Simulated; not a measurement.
## Single-point calculation, with input and output: CH5BNSi (charge +1)

- system: CH5BNSi, charge +1
- method: RKS B3LYP-D4/def2-TZVPP

The geometry comes from this level: PBE0-D4/def2-TZVP.

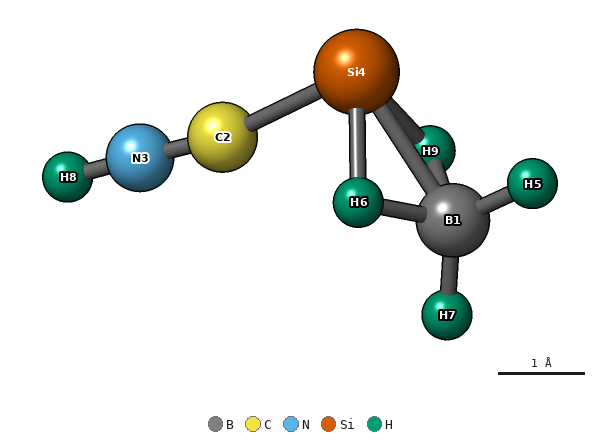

Figure 1. The structure as given in the input (ball-and-stick view, seen at a tilt; atoms are numbered from 1 in the order of the input). Bond lengths as drawn: B–H 1.19 to 1.33 Å, B–Si 2.08 Å, C–N 1.14 Å, C–Si 2.03 Å, H–N 1.01 Å and H–Si 1.66 Å.

Input
```yaml
crystal:
  periodic: [false, false, false]
  atoms:
    - {symbol: B, position_ang: [-1.269436, 1.058016, -0.530243]}
    - {symbol: C, position_ang: [0.984983, -0.626375, 0.609365]}
    - {symbol: N, position_ang: [1.628615, -1.567404, 0.516885]}
    - {symbol: Si, position_ang: [0.043117, 1.115529, 1.077064]}
    - {symbol: H, position_ang: [-1.833946, 2.077376, -0.271548]}
    - {symbol: H, position_ang: [0.041283, 1.289688, -0.574222]}
    - {symbol: H, position_ang: [-1.525688, 0.367383, -1.462044]}
    - {symbol: H, position_ang: [2.188343, -2.400837, 0.422745]}
    - {symbol: H, position_ang: [-1.284081, 0.271941, 0.544631]}
basis:
  gaussian: {orbitals: def2-TZVPP}
total_charge: 1
hamiltonian: {xc: {name: B3LYP}, dispersion: d4}
```

Command:
```bash
dft run in.yaml --threads 2 --pin off --events-out ev --progress --plain --max-ram 4352MiB
```

Log
```
Functional definition: B3LYP
  name "B3LYP"
  cite "Stephens, Devlin, Chabalowski & Frisch, J. Phys. Chem. 98, 11623 (1994) doi:10.1021/j100096a001"
  cite "Becke, Phys. Rev. A 38, 3098 (1988) doi:10.1103/PhysRevA.38.3098"
  cite "Lee, Yang & Parr, Phys. Rev. B 37, 785 (1988) doi:10.1103/PhysRevB.37.785"
  cite "Vosko, Wilk & Nusair, Can. J. Phys. 58, 1200 (1980) doi:10.1139/p80-159"
  parameter a0 = 0.2
  parameter ax = 0.72
  parameter ac = 0.81
  exchange = (1 - a0 - ax)*slater_x + ax*b88_x + a0*exact_x
  correlation = (1 - ac)*vwn_rpa_c + ac*lyp_c
1090 factors; their error is unknown
mean field evaluation 1: about -11142.4244 eV, gradient 7.4e1 eV
mean field evaluation 2: about -11129.4127 eV, gradient 1.0e2 eV
mean field evaluation 4: about -11154.5154 eV, gradient 1.2e1 eV
mean field evaluation 8: about -11154.8099 eV, gradient 1.2e-1 eV
mean field evaluation 16: about -11154.8228 eV, gradient 8.4e-5 eV
mean field -11154.82276316 eV, -409.9321755355 hartree, gradient 8.4e-5 eV, S^2 0.000000; 0 other end points of the search recorded, 0 dependent functions left out
reference -11154.82302321 eV, -409.9321850923 hartree; 18, 18 occupied and 187, 187 virtual orbitals, 1090 factors
Total energy: -11155.05189120 eV, -409.9405958357 hartree
```

Key numbers

```csv
quantity,value
outcome,converged
total energy,−11155.0519 eV
mean-field energy,−11154.8230 eV
dispersion energy,−0.2289 eV
SCF solution under orbital rotations,stable
hardware,"2 threads of Arm Neoverse V2, 23 GiB of memory available, shared host"
wall time,2.3 s (CPU time 4.3 s)
peak memory,0.3 GiB
```
